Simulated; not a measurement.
**AlGaH (doublet): PBE, BLYP, r2SCAN, B97M-V, PBE0, B3LYP, wB97M-V, B2PLYP over vertical spin and charge gaps, def2-QZVPP**

Aim: run AlGaH (doublet) with these functionals over vertical spin and charge gaps, and hold them against the top wave-function level at the same points.

Method: def2-QZVPP, all electrons in the functionals, frozen cores in the correlation of double hybrids and RPA; program: unnamed code, Gaussian basis.

Plan: PBE, BLYP, r2SCAN, B97M-V, PBE0, B3LYP, wB97M-V, B2PLYP, at charge 0, doublet; charge 0, quartet; charge 1, singlet; charge 1, triplet.

8 further runs of the same task are left out: 8 set aside as unsound or not needed.

## 1. What is computed

The geometry is a PBE0/def2-TZVP stationary point (not a proven minimum). No spin-orbit coupling is included. The filled d shell of Ga may be among the frozen orbitals whatever the setting's name suggests; the logs give the count.

3 atoms, charge 0, spin multiplicity 2.

Atoms are counted from 1 here; the program's logs count them from 0.

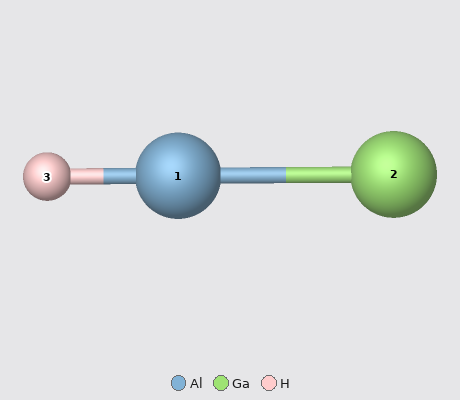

The structure; aluminium light blue, gallium green, hydrogen pink; atoms are numbered from 1 in the order of the file.

No dispersion term is added; B97M-V, wB97M-V hold VV10 nonlocal correlation. B3LYP takes the VWN-RPA correlation.

The geometry shown and the zero of energy belong to the point charge 0, doublet. The yardstick, RCCSD(T), and other wave-function levels (R restricted, U unrestricted, valence and pair active spaces) come from earlier runs.

## 2. PBE, charge 0, doublet

Contents of in.yaml:

```yaml
crystal:
  periodic: [false, false, false]
  atoms:
    - {symbol: Al, position_ang: [0.000000, 0.000000, 0.349567]}
    - {symbol: Ga, position_ang: [0.000000, 0.000000, -2.320933]}
    - {symbol: H, position_ang: [0.000000, 0.000000, 1.971367]}
basis:
  gaussian: {orbitals: "def2-QZVPP.json"}
magnetization: {spin_polarized: true, initial_magnetization: 1}
hamiltonian: {xc: {name: PBE}}
output: {orbitals: {seedname: orbitals}}
```

Run with:

```bash
$ dft run in.yaml --threads 1 --pin off --events-out ev --progress --plain --max-ram 2393MiB
```

What it wrote, cut to the lines that bear on the results:

```text
Functional definition: PBE
  name "PBE"
  cite "Perdew, Burke & Ernzerhof, Phys. Rev. Lett. 77, 3865 (1996) doi:10.1103/PhysRevLett.77.3865"
  parent pbe
[...]
921 factors; their error is unknown
[...]
mean field -58979.39250962 eV, -2167.4526970606 hartree, gradient 2.6e-5 eV, S^2 0.755153; 2 other end points of the search recorded, 0 dependent functions left out
reference -58979.39255585 eV, -2167.4526987595 hartree; 23, 22 occupied and 166, 167 virtual orbitals, 921 factors
Total energy: -58979.39255585 eV, -2167.4526987595 hartree
```

Wall time 14 s (1 thread of Arm Neoverse V1, shared host); peak memory 0.42 GiB.

From the report: ⟨S²⟩ of the determinant 0.755 (pure doublet: 0.75).

## 3. PBE, charge 0, quartet

Changes to in.yaml since step 2:

```diff
@@ -8,3 +8,3 @@
   gaussian: {orbitals: "def2-QZVPP.json"}
-magnetization: {spin_polarized: true, initial_magnetization: 1}
+magnetization: {spin_polarized: true, initial_magnetization: 3}
 hamiltonian: {xc: {name: PBE}}
```

Same command.

What it wrote, cut to the lines that bear on the results:

```text
Functional definition: PBE
  name "PBE"
  cite "Perdew, Burke & Ernzerhof, Phys. Rev. Lett. 77, 3865 (1996) doi:10.1103/PhysRevLett.77.3865"
  parent pbe
[...]
921 factors; their error is unknown
[...]
mean field -58978.44928019 eV, -2167.4180340182 hartree, gradient 1.5e-5 eV, S^2 3.752813; 0 other end points of the search recorded, 0 dependent functions left out
reference -58978.44932962 eV, -2167.4180358349 hartree; 24, 21 occupied and 165, 168 virtual orbitals, 921 factors
Total energy: -58978.44932962 eV, -2167.4180358349 hartree
```

Wall time 7 s (1 thread of Arm Neoverse V1, shared host); peak memory 0.25 GiB.

From the report: ⟨S²⟩ of the determinant 3.753 (pure quartet: 3.75).

From charge 0, doublet: +21.8 kcal/mol.

## 4. PBE, charge 1, singlet

Changes to in.yaml since step 3:

```diff
@@ -8,3 +8,4 @@
   gaussian: {orbitals: "def2-QZVPP.json"}
-magnetization: {spin_polarized: true, initial_magnetization: 3}
+total_charge: 1
+magnetization: {spin_polarized: true, initial_magnetization: 0}
 hamiltonian: {xc: {name: PBE}}
```

Same command.

What it wrote, cut to the lines that bear on the results:

```text
Functional definition: PBE
  name "PBE"
  cite "Perdew, Burke & Ernzerhof, Phys. Rev. Lett. 77, 3865 (1996) doi:10.1103/PhysRevLett.77.3865"
  parent pbe
[...]
921 factors; their error is unknown
[...]
mean field -58973.11668636 eV, -2167.2220648097 hartree, gradient 2.9e-5 eV, S^2 0.000000; 1 other end points of the search recorded, 0 dependent functions left out
reference -58973.11673188 eV, -2167.2220664824 hartree; 22, 22 occupied and 167, 167 virtual orbitals, 921 factors
Total energy: -58973.11673188 eV, -2167.2220664824 hartree
```

Run time: 8.5 s. Hardware: 1 thread of Arm Neoverse V1, shared host.

From the report: ⟨S²⟩ of the determinant 0.000 (pure singlet: 0.00).

From charge 0, doublet: +144.7 kcal/mol.

## 5. PBE, charge 1, triplet

Changes to in.yaml since step 4:

```diff
@@ -9,3 +9,3 @@
 total_charge: 1
-magnetization: {spin_polarized: true, initial_magnetization: 0}
+magnetization: {spin_polarized: true, initial_magnetization: 2}
 hamiltonian: {xc: {name: PBE}}
```

Launched as before.

What it wrote, cut to the lines that bear on the results:

```text
Functional definition: PBE
  name "PBE"
  cite "Perdew, Burke & Ernzerhof, Phys. Rev. Lett. 77, 3865 (1996) doi:10.1103/PhysRevLett.77.3865"
  parent pbe
[...]
921 factors; their error is unknown
[...]
mean field -58971.81002956 eV, -2167.1740460578 hartree, gradient 2.9e-5 eV, S^2 2.004471; 1 other end points of the search recorded, 0 dependent functions left out
reference -58971.81008365 eV, -2167.1740480456 hartree; 23, 21 occupied and 166, 168 virtual orbitals, 921 factors
Total energy: -58971.81008365 eV, -2167.1740480456 hartree
```

It took 11 s on 1 thread of Arm Neoverse V1, shared host; peak memory 0.35 GiB.

From the report: ⟨S²⟩ of the determinant 2.004 (pure triplet: 2.00).

From charge 0, doublet: +174.9 kcal/mol.

## 6. BLYP, charge 0, doublet

Changes to in.yaml since step 5:

```diff
@@ -8,5 +8,3 @@
   gaussian: {orbitals: "def2-QZVPP.json"}
-total_charge: 1
-magnetization: {spin_polarized: true, initial_magnetization: 2}
-hamiltonian: {xc: {name: PBE}}
-output: {orbitals: {seedname: orbitals}}
+magnetization: {spin_polarized: true, initial_magnetization: 1}
+hamiltonian: {xc: {name: BLYP}}
```

Launched as before.

What it wrote, cut to the lines that bear on the results:

```text
Functional definition: BLYP
  name "BLYP"
  cite "Becke, Phys. Rev. A 38, 3098 (1988) doi:10.1103/PhysRevA.38.3098"
  cite "Lee, Yang & Parr, Phys. Rev. B 37, 785 (1988) doi:10.1103/PhysRevB.37.785"
[...]
921 factors; their error is unknown
[...]
mean field -58993.35325921 eV, -2167.9657451449 hartree, gradient 2.3e-5 eV, S^2 0.753097; 2 other end points of the search recorded, 0 dependent functions left out
reference -58993.35354837 eV, -2167.9657557714 hartree; 23, 22 occupied and 166, 167 virtual orbitals, 921 factors
Total energy: -58993.35354837 eV, -2167.9657557714 hartree
```

Wall time 14 s (1 thread of Arm Neoverse V1, shared host); peak memory 0.42 GiB.

From the report: ⟨S²⟩ of the determinant 0.753 (pure doublet: 0.75).

## 7. BLYP, charge 0, quartet

Changes to in.yaml since step 6:

```diff
@@ -8,3 +8,3 @@
   gaussian: {orbitals: "def2-QZVPP.json"}
-magnetization: {spin_polarized: true, initial_magnetization: 1}
+magnetization: {spin_polarized: true, initial_magnetization: 3}
 hamiltonian: {xc: {name: BLYP}}
```

Same command.

What it wrote, cut to the lines that bear on the results:

```text
Functional definition: BLYP
  name "BLYP"
  cite "Becke, Phys. Rev. A 38, 3098 (1988) doi:10.1103/PhysRevA.38.3098"
  cite "Lee, Yang & Parr, Phys. Rev. B 37, 785 (1988) doi:10.1103/PhysRevB.37.785"
[...]
921 factors; their error is unknown
[...]
mean field -58992.16960412 eV, -2167.9222466227 hartree, gradient 3.9e-5 eV, S^2 3.752188; 0 other end points of the search recorded, 0 dependent functions left out
reference -58992.16988619 eV, -2167.9222569884 hartree; 24, 21 occupied and 165, 168 virtual orbitals, 921 factors
Total energy: -58992.16988619 eV, -2167.9222569884 hartree
```

Wall time 7.5 s (1 thread of Arm Neoverse V1, shared host); peak memory 0.25 GiB.

From the report: ⟨S²⟩ of the determinant 3.752 (pure quartet: 3.75).

From charge 0, doublet: +27.3 kcal/mol.

## 8. BLYP, charge 1, singlet

Changes to in.yaml since step 7:

```diff
@@ -8,3 +8,4 @@
   gaussian: {orbitals: "def2-QZVPP.json"}
-magnetization: {spin_polarized: true, initial_magnetization: 3}
+total_charge: 1
+magnetization: {spin_polarized: true, initial_magnetization: 0}
 hamiltonian: {xc: {name: BLYP}}
```

Same command.

What it wrote, cut to the lines that bear on the results:

```text
Functional definition: BLYP
  name "BLYP"
  cite "Becke, Phys. Rev. A 38, 3098 (1988) doi:10.1103/PhysRevA.38.3098"
  cite "Lee, Yang & Parr, Phys. Rev. B 37, 785 (1988) doi:10.1103/PhysRevB.37.785"
[...]
921 factors; their error is unknown
[...]
mean field -58987.28538604 eV, -2167.7427549187 hartree, gradient 5.1e-5 eV, S^2 0.000000; 1 other end points of the search recorded, 0 dependent functions left out
reference -58987.28570201 eV, -2167.7427665305 hartree; 22, 22 occupied and 167, 167 virtual orbitals, 921 factors
Total energy: -58987.28570201 eV, -2167.7427665305 hartree
```

Run time: 8.5 s. Hardware: 1 thread of Arm Neoverse V1, shared host.

From the report: ⟨S²⟩ of the determinant 0.000 (pure singlet: 0.00).

From charge 0, doublet: +139.9 kcal/mol.

## 9. BLYP, charge 1, triplet

Changes to in.yaml since step 8:

```diff
@@ -9,3 +9,3 @@
 total_charge: 1
-magnetization: {spin_polarized: true, initial_magnetization: 0}
+magnetization: {spin_polarized: true, initial_magnetization: 2}
 hamiltonian: {xc: {name: BLYP}}
```

The command is unchanged.

What it wrote, cut to the lines that bear on the results:

```text
Functional definition: BLYP
  name "BLYP"
  cite "Becke, Phys. Rev. A 38, 3098 (1988) doi:10.1103/PhysRevA.38.3098"
  cite "Lee, Yang & Parr, Phys. Rev. B 37, 785 (1988) doi:10.1103/PhysRevB.37.785"
[...]
921 factors; their error is unknown
[...]
mean field -58985.81483774 eV, -2167.6887132655 hartree, gradient 3.4e-5 eV, S^2 2.004172; 1 other end points of the search recorded, 0 dependent functions left out
reference -58985.81514487 eV, -2167.6887245524 hartree; 23, 21 occupied and 166, 168 virtual orbitals, 921 factors
Total energy: -58985.81514487 eV, -2167.6887245524 hartree
```

It took 11 s on 1 thread of Arm Neoverse V1, shared host; peak memory 0.35 GiB.

From the report: ⟨S²⟩ of the determinant 2.004 (pure triplet: 2.00).

From charge 0, doublet: +173.8 kcal/mol.

## 10. r2SCAN, charge 0, doublet

Changes to in.yaml since step 9:

```diff
@@ -8,4 +8,3 @@
   gaussian: {orbitals: "def2-QZVPP.json"}
-total_charge: 1
-magnetization: {spin_polarized: true, initial_magnetization: 2}
-hamiltonian: {xc: {name: BLYP}}
+magnetization: {spin_polarized: true, initial_magnetization: 1}
+hamiltonian: {xc: {name: r2SCAN}}
```

Launched as before.

What it wrote, cut to the lines that bear on the results:

```text
Functional definition: r2SCAN
  name "r2SCAN"
  cite "Furness, Kaplan, Ning, Perdew & Sun, J. Phys. Chem. Lett. 11, 8208 (2020) doi:10.1021/acs.jpclett.0c02405"
  cite "Furness, Kaplan, Ning, Perdew & Sun, J. Phys. Chem. Lett. 11, 9248 (2020) doi:10.1021/acs.jpclett.0c03077"
  parent r2scan
[...]
921 factors; their error is unknown
[...]
mean field -58989.65548744 eV, -2167.8298545388 hartree, gradient 6.5e-6 eV, S^2 0.762971; 5 other end points of the search recorded, 0 dependent functions left out
reference -58989.65551241 eV, -2167.8298554564 hartree; 23, 22 occupied and 166, 167 virtual orbitals, 921 factors
Total energy: -58989.65551241 eV, -2167.8298554564 hartree
```

Run time: 63 s. Hardware: 1 thread of Arm Neoverse V1, shared host; peak memory 0.5 GiB.

From the report: ⟨S²⟩ of the determinant 0.763 (pure doublet: 0.75).

## 11. r2SCAN, charge 0, quartet

Changes to in.yaml since step 10:

```diff
@@ -8,3 +8,3 @@
   gaussian: {orbitals: "def2-QZVPP.json"}
-magnetization: {spin_polarized: true, initial_magnetization: 1}
+magnetization: {spin_polarized: true, initial_magnetization: 3}
 hamiltonian: {xc: {name: r2SCAN}}
```

Launched as before.

What it wrote, cut to the lines that bear on the results:

```text
Functional definition: r2SCAN
  name "r2SCAN"
  cite "Furness, Kaplan, Ning, Perdew & Sun, J. Phys. Chem. Lett. 11, 8208 (2020) doi:10.1021/acs.jpclett.0c02405"
  cite "Furness, Kaplan, Ning, Perdew & Sun, J. Phys. Chem. Lett. 11, 9248 (2020) doi:10.1021/acs.jpclett.0c03077"
  parent r2scan
[...]
921 factors; their error is unknown
[...]
mean field -58988.90320959 eV, -2167.8022088376 hartree, gradient 4.5e-5 eV, S^2 3.761574; 0 other end points of the search recorded, 0 dependent functions left out
reference -58988.90323548 eV, -2167.8022097891 hartree; 24, 21 occupied and 165, 168 virtual orbitals, 921 factors
Total energy: -58988.90323548 eV, -2167.8022097891 hartree
```

It took 18 s on 1 thread of Arm Neoverse V1, shared host; peak memory 0.26 GiB.

From the report: ⟨S²⟩ of the determinant 3.762 (pure quartet: 3.75).

From charge 0, doublet: +17.3 kcal/mol.

## 12. r2SCAN, charge 1, singlet

Changes to in.yaml since step 11:

```diff
@@ -8,3 +8,4 @@
   gaussian: {orbitals: "def2-QZVPP.json"}
-magnetization: {spin_polarized: true, initial_magnetization: 3}
+total_charge: 1
+magnetization: {spin_polarized: true, initial_magnetization: 0}
 hamiltonian: {xc: {name: r2SCAN}}
```

The command is unchanged.

What it wrote, cut to the lines that bear on the results:

```text
Functional definition: r2SCAN
  name "r2SCAN"
  cite "Furness, Kaplan, Ning, Perdew & Sun, J. Phys. Chem. Lett. 11, 8208 (2020) doi:10.1021/acs.jpclett.0c02405"
  cite "Furness, Kaplan, Ning, Perdew & Sun, J. Phys. Chem. Lett. 11, 9248 (2020) doi:10.1021/acs.jpclett.0c03077"
  parent r2scan
[...]
921 factors; their error is unknown
[...]
mean field -58983.23741445 eV, -2167.5939947070 hartree, gradient 5.1e-6 eV, S^2 0.000000; 1 other end points of the search recorded, 0 dependent functions left out
reference -58983.23743263 eV, -2167.5939953748 hartree; 22, 22 occupied and 167, 167 virtual orbitals, 921 factors
Total energy: -58983.23743263 eV, -2167.5939953748 hartree
```

Wall time 46 s (1 thread of Arm Neoverse V1, shared host); peak memory 0.43 GiB.

From the report: ⟨S²⟩ of the determinant 0.000 (pure singlet: 0.00).

From charge 0, doublet: +148.0 kcal/mol.

## 13. r2SCAN, charge 1, triplet

Changes to in.yaml since step 12:

```diff
@@ -9,3 +9,3 @@
 total_charge: 1
-magnetization: {spin_polarized: true, initial_magnetization: 0}
+magnetization: {spin_polarized: true, initial_magnetization: 2}
 hamiltonian: {xc: {name: r2SCAN}}
```

Same command.

What it wrote, cut to the lines that bear on the results:

```text
Functional definition: r2SCAN
  name "r2SCAN"
  cite "Furness, Kaplan, Ning, Perdew & Sun, J. Phys. Chem. Lett. 11, 8208 (2020) doi:10.1021/acs.jpclett.0c02405"
  cite "Furness, Kaplan, Ning, Perdew & Sun, J. Phys. Chem. Lett. 11, 9248 (2020) doi:10.1021/acs.jpclett.0c03077"
  parent r2scan
[...]
921 factors; their error is unknown
[...]
mean field -58982.15746376 eV, -2167.5543072509 hartree, gradient 4.7e-5 eV, S^2 2.016709; 1 other end points of the search recorded, 0 dependent functions left out
reference -58982.15748679 eV, -2167.5543080974 hartree; 23, 21 occupied and 166, 168 virtual orbitals, 921 factors
Total energy: -58982.15748679 eV, -2167.5543080974 hartree
```

It took 25 s on 1 thread of Arm Neoverse V1, shared host; peak memory 0.38 GiB.

From the report: ⟨S²⟩ of the determinant 2.017 (pure triplet: 2.00).

From charge 0, doublet: +172.9 kcal/mol.

(Continued in part 2 of 3.)
